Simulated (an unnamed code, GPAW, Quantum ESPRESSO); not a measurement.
# Bands by layer and vacuum level of the (111) face of bcc Li (12-atom slab), part 4 of 6

Wanted: the bands by layer, the work function or ionisation potential, and valence spectra of the (111) face of bcc Li (12-atom slab).

unnamed code, Quantum ESPRESSO 7.5 and GPAW 26.7.0; DFT, PBE, plane-wave PAW, default files, scalar-relativistic (the session's first sound run).

So far, work function, upper face (eV): step 3 (relaxation, PBE) 2.93; step 4 (layer-resolved bands, DOS and potential, PBE) 2.91; step 6 (Quantum ESPRESSO: planar potential) 2.91.

**7. Projected DOS and spectra**

Level of this step: DFT, PBE, plane waves, ultrasoft GBRV pseudopotentials, scalar-relativistic (Quantum ESPRESSO).

projwfc.x splits the states by atom and shell, which the spectra need, since each shell has its own cross section.

projwfc.in reads:

```
&projwfc
  prefix = 'pes'
  outdir = './tmp'
  filpdos = 'pes'
  ngauss = 0
  degauss = 0.01102
  DeltaE = 0.05
  Emin = -30.98
  Emax = 11.02
/
```

Command:

```bash
OMP_NUM_THREADS=1 mpirun -n 4 projwfc.x -in projwfc.in > projwfc.out
```

Log:

```text
[banner, memory and clock lines left out]
Program PROJWFC v.7.5 starts

          URL

     ./tmp/pes.save/

     IMPORTANT: XC functional enforced from input :
     Exchange-correlation= PBE
                           (   1   4   3   4   0   0   0)
     Any further DFT definition will be discarded
     Please, verify this is what you really want

     negative rho (up, down):  7.598E-07 0.000E+00

     Gaussian broadening (read from input): ngauss,degauss=   0    0.011020

     Calling projwave ....
     one sub-group per band group will be used

     linear algebra parallelized on   4 procs

  Problem Sizes
  natomwfc =           60
  nx       =           30
  nbnd     =           35
  nkstot   =           19
  npwx     =         3772
  nkb      =          108

     Atomic states used for projection
     (read from pseudopotential files):

     state #   1: atom   1 (Li ), wfc  1 (l=0 m= 1)
     state #   2: atom   1 (Li ), wfc  2 (l=0 m= 1)
     state #   3: atom   1 (Li ), wfc  3 (l=1 m= 1)
     state #   4: atom   1 (Li ), wfc  3 (l=1 m= 2)
     state #   5: atom   1 (Li ), wfc  3 (l=1 m= 3)
     state #   6: atom   2 (Li ), wfc  1 (l=0 m= 1)
     state #   7: atom   2 (Li ), wfc  2 (l=0 m= 1)
     state #   8: atom   2 (Li ), wfc  3 (l=1 m= 1)
     state #   9: atom   2 (Li ), wfc  3 (l=1 m= 2)
     state #  10: atom   2 (Li ), wfc  3 (l=1 m= 3)
     state #  11: atom   3 (Li ), wfc  1 (l=0 m= 1)
     state #  12: atom   3 (Li ), wfc  2 (l=0 m= 1)
     state #  13: atom   3 (Li ), wfc  3 (l=1 m= 1)
     state #  14: atom   3 (Li ), wfc  3 (l=1 m= 2)
     state #  15: atom   3 (Li ), wfc  3 (l=1 m= 3)
     state #  16: atom   4 (Li ), wfc  1 (l=0 m= 1)
[...]
state #  53: atom  11 (Li ), wfc  3 (l=1 m= 1)
     state #  54: atom  11 (Li ), wfc  3 (l=1 m= 2)
     state #  55: atom  11 (Li ), wfc  3 (l=1 m= 3)
     state #  56: atom  12 (Li ), wfc  1 (l=0 m= 1)
     state #  57: atom  12 (Li ), wfc  2 (l=0 m= 1)
     state #  58: atom  12 (Li ), wfc  3 (l=1 m= 1)
     state #  59: atom  12 (Li ), wfc  3 (l=1 m= 2)
     state #  60: atom  12 (Li ), wfc  3 (l=1 m= 3)

 k =   0.0000000000  0.0000000000  0.0000000000
==== e(   1) =   -48.59571 eV ====
     psi = 0.491*[#   1]+0.491*[#  56]+0.002*[#   7]+0.002*[#  52]+0.002*[#   8]
          +0.002*[#  53]+0.002*[#  13]+0.002*[#  48]+0.001*[#  18]+0.001*[#  43]

    |psi|^2 = 1.000
==== e(   2) =   -48.59571 eV ====
     psi = 0.491*[#   1]+0.491*[#  56]+0.002*[#   7]+0.002*[#  52]+0.002*[#   8]
          +0.002*[#  53]+0.002*[#  13]+0.002*[#  48]+0.001*[#  18]+0.001*[#  43]

    |psi|^2 = 1.000
==== e(   3) =   -47.84004 eV ====
     psi = 0.489*[#   6]+0.489*[#  51]+0.002*[#  12]+0.002*[#  47]+0.002*[#   2]
          +0.002*[#  57]+0.001*[#  23]+0.001*[#  38]+0.001*[#   3]+0.001*[#   7]
          +0.001*[#  18]+0.001*[#  43]+0.001*[#  52]+0.001*[#  58]
    |psi|^2 = 1.000
==== e(   4) =   -47.84004 eV ====
     psi = 0.488*[#   6]+0.488*[#  51]+0.002*[#  12]+0.002*[#  23]+0.002*[#  38]
          +0.002*[#  47]+0.002*[#   2]+0.002*[#  57]+0.001*[#  18]+0.001*[#  43]
          +0.001*[#   3]+0.001*[#   7]+0.001*[#  52]+0.001*[#  58]
    |psi|^2 = 1.000
==== e(   5) =   -47.60838 eV ====
     psi = 0.474*[#  11]+0.474*[#  46]+0.009*[#  21]+0.009*[#  36]+0.006*[#  26]
          +0.006*[#  31]+0.003*[#   7]+0.003*[#  52]+0.002*[#  17]+0.002*[#  42]
          +0.001*[#   3]+0.001*[#  58]
    |psi|^2 = 1.000
==== e(   6) =   -47.60825 eV ====
     psi = 0.484*[#  11]+0.484*[#  46]+0.002*[#   7]+0.002*[#  21]+0.002*[#  36]
          +0.002*[#  52]+0.002*[#  28]+0.002*[#  33]+0.001*[#  12]+0.001*[#  17]
          +0.001*[#  18]+0.001*[#  26]+0.001*[#  31]+0.001*[#  42]+0.001*[#  43]
          +0.001*[#  47]
    |psi|^2 = 1.000
==== e(   7) =   -47.60082 eV ====
     psi = 0.383*[#  21]+0.383*[#  36]+0.085*[#  26]+0.085*[#  31]+0.014*[#  11]
          +0.014*[#  46]+0.005*[#  18]+0.005*[#  43]+0.003*[#  23]+0.003*[#  38]
          +0.002*[#  27]+0.002*[#  32]+0.002*[#  17]+0.002*[#  42]+0.002*[#  13]
          +0.002*[#  48]+0.001*[#   8]+0.001*[#  12]+0.001*[#  47]+0.001*[#  53]

    |psi|^2 = 1.000
==== e(   8) =   -47.59594 eV ====
     psi = 0.458*[#  21]+0.458*[#  36]+0.025*[#  26]+0.025*[#  31]+0.005*[#  28]
          +0.005*[#  33]+0.004*[#  11]+0.004*[#  46]+0.002*[#  22]+0.002*[#  37]
          +0.001*[#   8]+0.001*[#  13]+0.001*[#  48]+0.001*[#  53]
    |psi|^2 = 1.000
==== e(   9) =   -47.58666 eV ====
     psi = 0.394*[#  26]+0.394*[#  31]+0.096*[#  21]+0.096*[#  36]+0.004*[#  22]
          +0.004*[#  37]+0.002*[#  23]+0.002*[#  38]+0.001*[#  18]+0.001*[#  43]

    |psi|^2 = 1.000
==== e(  10) =   -47.57899 eV ====
     psi = 0.465*[#  26]+0.465*[#  31]+0.026*[#  21]+0.026*[#  36]+0.006*[#  27]
          +0.006*[#  32]+0.001*[#  22]+0.001*[#  37]
    |psi|^2 = 1.000
==== e(  11) =   -47.47637 eV ====
     psi = 0.486*[#  16]+0.486*[#  41]+0.003*[#  28]+0.003*[#  33]+0.002*[#  17]
          +0.002*[#  42]+0.001*[#  23]+0.001*[#  38]+0.001*[#  12]+0.001*[#  47]
          +0.001*[#  22]+0.001*[#  37]
    |psi|^2 = 1.000
==== e(  12) =   -47.47635 eV ====
     psi = 0.488*[#  16]+0.488*[#  41]+0.002*[#  22]+0.002*[#  37]+0.002*[#  12]
          +0.002*[#  17]+0.002*[#  42]+0.002*[#  47]+0.001*[#  13]+0.001*[#  48]

    |psi|^2 = 1.000
==== e(  13) =    -4.32466 eV ====
     psi = 0.113*[#  27]+0.113*[#  32]+0.105*[#  22]+0.105*[#  37]+0.088*[#  17]
          +0.088*[#  42]+0.065*[#  12]+0.065*[#  47]+0.050*[#   7]+0.050*[#  52]
          +0.029*[#   2]+0.029*[#  57]+0.011*[#   3]+0.011*[#  58]+0.010*[#   8]
[...]
+0.001*[#  38]+0.001*[#  51]
    |psi|^2 = 1.000
==== e(  14) =    -3.91966 eV ====
     psi = 0.089*[#   7]+0.089*[#  52]+0.088*[#  12]+0.088*[#  47]+0.069*[#  17]
[...]
+0.001*[#   1]+0.001*[#  56]
    |psi|^2 = 0.999
==== e(  15) =    -3.16838 eV ====
     psi = 0.105*[#  18]+0.105*[#  43]+0.079*[#   2]+0.079*[#  57]+0.072*[#  23]
[...]
+0.002*[#  17]+0.002*[#  42]+0.001*[#  21]+0.001*[#  36]
    |psi|^2 = 0.999
==== e(  16) =    -2.23191 eV ====
     psi = 0.123*[#  13]+0.123*[#  48]+0.095*[#   8]+0.095*[#  53]+0.083*[#   2]
[...]
|psi|^2 = 0.999
[...]
+0.001*[#  46]
[...]
+0.002*[#  37]
[...]
+0.011*[#   4]+0.011*[#   5]+0.011*[#  59]+0.011*[#  60]
[...]
+0.011*[#   4]+0.011*[#   5]+0.011*[#  59]+0.011*[#  60]
[...]
+0.012*[#  19]+0.012*[#  20]+0.012*[#  44]+0.012*[#  45]
[...]
+0.012*[#  19]+0.012*[#  20]+0.012*[#  44]+0.012*[#  45]
[...]
+0.027*[#  13]+0.027*[#  48]+0.001*[#  17]+0.001*[#  42]
[...]
+0.008*[#  13]+0.008*[#  48]+0.001*[#   2]+0.001*[#  57]
[...]
+0.004*[#  19]+0.004*[#  20]+0.004*[#  44]+0.004*[#  45]
[...]
+0.004*[#  19]+0.004*[#  20]+0.004*[#  44]+0.004*[#  45]
[...]
k =   0.0000000000  0.0962250449  0.0000000000
[...]
+0.001*[#  52]
[...]
+0.001*[#  43]+0.001*[#  52]+0.001*[#   3]+0.001*[#  58]
[...]
+0.001*[#   3]
[...]
+0.001*[#  43]
[...]
+0.002*[#  48]+0.001*[#   8]+0.001*[#  53]
[...]
+0.001*[#   8]+0.001*[#  13]+0.001*[#  48]+0.001*[#  53]
[...]
+0.006*[#  32]
[...]
+0.001*[#  37]+0.001*[#  47]
[...]
+0.001*[#  54]+0.001*[#  55]
[...]
+0.002*[#  60]+0.001*[#   1]+0.001*[#  56]
[...]
+0.002*[#  16]+0.002*[#  41]+0.002*[#  12]+0.002*[#  47]
[...]
+0.002*[#  59]+0.002*[#  60]+0.001*[#  12]+0.001*[#  47]
[...]
+0.002*[#  52]
[...]
+0.002*[#   7]+0.002*[#  52]
[...]
+0.002*[#  50]+0.001*[#   7]+0.001*[#  52]
[...]
+0.001*[#  43]
[...]
+0.001*[#  47]
[...]
+0.002*[#  47]
[...]
+0.001*[#  45]
[...]
+0.001*[#  57]
[...]
k =   0.0000000000  0.1924500897  0.0000000000
[...]
+0.001*[#  18]+0.001*[#  43]
[...]
+0.001*[#  12]+0.001*[#  47]
[...]
+0.001*[#  26]+0.001*[#  31]
[...]
+0.001*[#  48]+0.001*[#  53]
[...]
+0.001*[#   8]+0.001*[#  53]
[...]
+0.006*[#  32]
[...]
+0.002*[#  42]+0.001*[#  23]+0.001*[#  38]
[...]
+0.001*[#  37]+0.001*[#  12]+0.001*[#  47]
[...]
+0.001*[#  38]
[...]
+0.001*[#   1]+0.001*[#  56]
[...]
+0.001*[#  47]
[...]
+0.001*[#  59]+0.001*[#  60]
[...]
+0.002*[#  17]+0.002*[#  42]
[...]
+0.002*[#  30]+0.002*[#  34]+0.002*[#  35]
[...]
+0.003*[#  38]+0.002*[#  22]+0.002*[#  37]
[...]
+0.002*[#  33]+0.002*[#  17]+0.002*[#  42]
[...]
k =   0.0000000000  0.2886751346  0.0000000000
[...]
+0.001*[#  44]+0.001*[#  45]+0.001*[#  52]
[...]
+0.001*[#   8]+0.001*[#  53]
[...]
+0.001*[#  30]+0.001*[#  34]+0.001*[#  35]
[...]
+0.003*[#  47]+0.001*[#  26]+0.001*[#  31]
[...]
+0.001*[#  15]+0.001*[#  49]+0.001*[#  50]
[...]
+0.006*[#  20]+0.006*[#  44]+0.006*[#  45]
[...]
+0.001*[#  30]+0.001*[#  34]+0.001*[#  35]
[...]
k =   0.0000000000  0.3849001794  0.0000000000
[...]
+0.001*[#   1]+0.001*[#  56]
[...]
+0.003*[#  17]+0.003*[#  42]
[...]
+0.002*[#  35]+0.002*[#  42]
[...]
+0.004*[#  10]+0.004*[#  54]+0.004*[#  55]
[...]
+0.003*[#  39]+0.003*[#  40]
[...]
k =   0.0000000000  0.4811252243  0.0000000000
[...]
+0.001*[#  44]+0.001*[#  45]
[...]
+0.002*[#  18]+0.002*[#  43]+0.001*[#   6]+0.001*[#  51]
[...]
+0.002*[#  21]+0.002*[#  36]+0.001*[
[... cut ...]
[...]
+0.001*[#  21]+0.001*[#  36]
[...]
+0.001*[#  31]+0.001*[#  21]+0.001*[#  36]
[...]
+0.001*[#  47]
[...]
+0.003*[#  45]+0.001*[#  17]+0.001*[#  42]
[...]
+0.004*[#  50]
[...]
+0.001*[#  17]+0.001*[#  42]
[...]
+0.003*[#  18]+0.003*[#  43]+0.002*[#  12]+0.002*[#  47]
[...]
+0.002*[#  34]+0.002*[#  35]+0.002*[#  13]+0.002*[#  48]
[...]
+0.003*[#  55]
[...]
+0.004*[#  55]+0.002*[#  18]+0.002*[#  43]
[...]
+0.003*[#  33]
[...]
+0.003*[#  10]+0.003*[#  54]+0.003*[#  55]
[...]
+0.002*[#   5]+0.002*[#  59]+0.002*[#  60]
[...]
+0.002*[#  45]
[...]
+0.002*[#  19]+0.002*[#  20]+0.002*[#  44]+0.002*[#  45]
[...]
+0.005*[#  20]+0.005*[#  44]+0.005*[#  45]
[...]
k =   0.1666666667 -0.5773502692  0.0000000000
[...]
+0.002*[#  59]+0.002*[#  60]+0.002*[#  23]+0.002*[#  38]
[...]
+0.002*[#  59]+0.002*[#  60]+0.002*[#  23]+0.002*[#  38]
[...]
+0.002*[#  44]+0.002*[#  45]+0.001*[#  26]+0.001*[#  31]
[...]
+0.001*[#  33]
    |psi|^2 = 1.000
==== e(   7) =   -47.59821 eV ====
     psi = 0.478*[#  21]+0.478*[#  36]+0.004*[#  29]+0.004*[#  30]+0.004*[#  34]
[...]
+0.002*[#  53]+0.001*[#  23]+0.001*[#  38]
    |psi|^2 = 1.000
==== e(   8) =   -47.59501 eV ====
     psi = 0.483*[#  21]+0.483*[#  36]+0.005*[#  26]+0.005*[#  31]+0.003*[#  22]
[...]
+0.002*[#  45]+0.002*[#  53]
    |psi|^2 = 1.000
==== e(   9) =   -47.58570 eV ====
     psi = 0.478*[#  26]+0.478*[#  31]+0.005*[#  21]+0.005*[#  36]+0.003*[#  24]
[...]
+0.002*[#  43]+0.001*[#  11]+0.001*[#  46]
    |psi|^2 = 1.000
==== e(  10) =   -47.58335 eV ====
     psi = 0.483*[#  26]+0.483*[#  31]+0.005*[#  21]+0.005*[#  36]+0.003*[#  27]
[...]
+0.001*[#  46]
    |psi|^2 = 1.000
==== e(  11) =   -47.47667 eV ====
     psi = 0.485*[#  16]+0.485*[#  41]+0.002*[#  17]+0.002*[#  42]+0.002*[#  14]
[...]
+0.001*[#  58]
    |psi|^2 = 1.000
==== e(  12) =   -47.47666 eV ====
     psi = 0.486*[#  16]+0.486*[#  41]+0.002*[#  17]+0.002*[#  42]+0.002*[#  24]
[...]
+0.002*[#  49]+0.002*[#  50]+0.001*[#   3]+0.001*[#  58]
    |psi|^2 = 1.000
==== e(  13) =    -2.66179 eV ====
     psi = 0.065*[#  29]+0.065*[#  30]+0.065*[#  34]+0.065*[#  35]+0.060*[#  22]
[...]
+0.009*[#  60]+0.007*[#  21]+0.007*[#  36]+0.006*[#  12]+0.006*[#  24]
          +0.006*[#  25]+0.006*[#  39]+0.006*[#  40]+0.006*[#  47]+0.005*[#   2]
          +0.005*[#  57]+0.003*[#   3]+0.003*[#   9]+0.003*[#  10]+0.003*[#  54]
          +0.003*[#  55]+0.003*[#  58]+0.002*[#   6]+0.002*[#  13]+0.002*[#  48]
          +0.002*[#  51]+0.002*[#  16]+0.002*[#  26]+0.002*[#  31]+0.002*[#  41]

    |psi|^2 = 0.999
==== e(  14) =    -2.65785 eV ====
     psi = 0.076*[#  24]+0.076*[#  25]+0.076*[#  39]+0.076*[#  40]+0.047*[#  27]
          +0.047*[#  32]+0.040*[#  17]+0.040*[#  42]+0.034*[#   9]+0.034*[#  10]
          +0.034*[#  54]+0.034*[#  55]+0.026*[#  29]+0.026*[#  30]+0.026*[#  34]
          +0.026*[#  35]+0.024*[#  12]+0.024*[#  47]+0.018*[#  14]+0.018*[#  15]
          +0.018*[#  49]+0.018*[#  50]+0.018*[#  19]+0.018*[#  20]+0.018*[#
```

Numbers from this step:

- share of occupied states in no projected shell: 0.0017 of the occupied states in the window
- DOS at the Fermi level: 6.047 states/eV/cell

This run's widths, added to any smearing of the DOS itself: Gaussian 0.1 eV, Lorentzian 0.05 eV plus 0.03 an eV of depth. Intensity against binding energy, zero at the Fermi level; values in % of the maximum within 13 eV:

| binding energy (eV) | 21.2 eV | 100 eV | 250 eV | 1486.7 eV | 9251.7 eV |
| --- | --- | --- | --- | --- | --- |
| -1.0 | 0.900 | 0.817 | 0.790 | 0.775 | 0.773 |
| -0.5 | 1.92 | 1.68 | 1.60 | 1.56 | 1.56 |
| 0.0 | 51.4 | 40.6 | 37.1 | 35.2 | 35.0 |
| 0.5 | 89.3 | 75.7 | 71.3 | 68.8 | 68.4 |
| 1.0 | 96.4 | 88.8 | 85.0 | 82.7 | 82.4 |
| 1.5 | 84.2 | 80.7 | 79.2 | 78.4 | 78.3 |
| 2.0 | 95.7 | 97.7 | 97.4 | 97.1 | 97.1 |
| 2.5 | 82.2 | 86.4 | 88.3 | 89.3 | 89.5 |
| 3.0 | 66.3 | 72.1 | 75.5 | 77.4 | 77.8 |
| 3.5 | 14.0 | 15.3 | 16.2 | 16.8 | 16.9 |
| 4.0 | 2.09 | 2.21 | 2.30 | 2.35 | 2.35 |
| 4.5 | 1.01 | 1.06 | 1.09 | 1.11 | 1.11 |
| 5.0 | 0.627 | 0.650 | 0.665 | 0.673 | 0.674 |

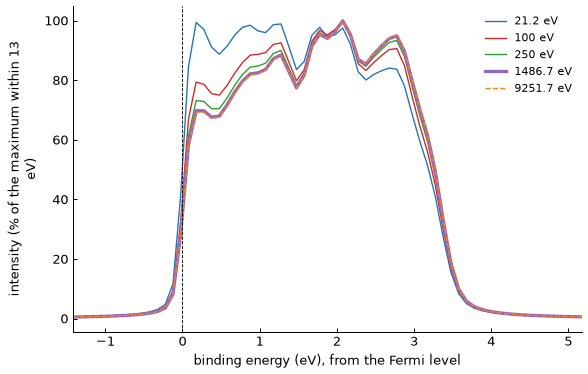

Intensity against binding energy.

Spectra as before, but with a recipe of its own (widths, and in some runs the light), which changes peak heights and what is resolved: Gaussian 0.1 eV, Lorentzian 0.05 eV plus 0.03 times the binding energy, linear light, analyser at 0°, emission 0° from the normal, Fermi edge at 300 K; some photon energies differ too.

[end of part 4 of 6]

[Logs are printed without paths, hosts, clocks, repeated set-up lines and the standing remarks that a program may print on its own settings, such as how far it seeks lower states.]

[Hosts, paths, dates, database ids (printed as entryN), source tags and the programs' standing remarks are cut or masked in the printed files.]

[Maps of the electrostatic potential energy from the unnamed code leave out the sawtooth potential of an applied field or a dipole correction, so their vacuum need not be flat; work functions include it.]
